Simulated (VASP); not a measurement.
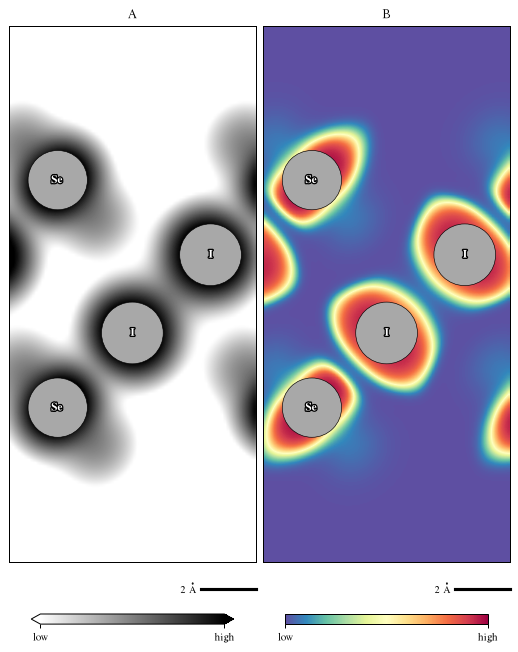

SeI2 (slab): 2 fields on the (100) plane of the calculation cell, a cut from vacuum to vacuum, with unlabelled colour scales. Grey discs cover the atomic cores.

Computed with VASP 6.6.1, VASP Kohn-Sham DFT of a periodic cell, PBE, VASP PAW PBE potentials, recommended.

Match the panels to the quantities (electron localisation function and valence pseudo-density).

Answer. Panel A: valence pseudo-density. Panel B: electron localisation function.

Timing: the VASP run behind this took 14 min of wall time on one MPI rank of AMD EPYC 7R13 (Zen 3). Command: `mpirun -np 1 vasp_std > vasp.out`. The host was shared with other jobs, which can slow a run.
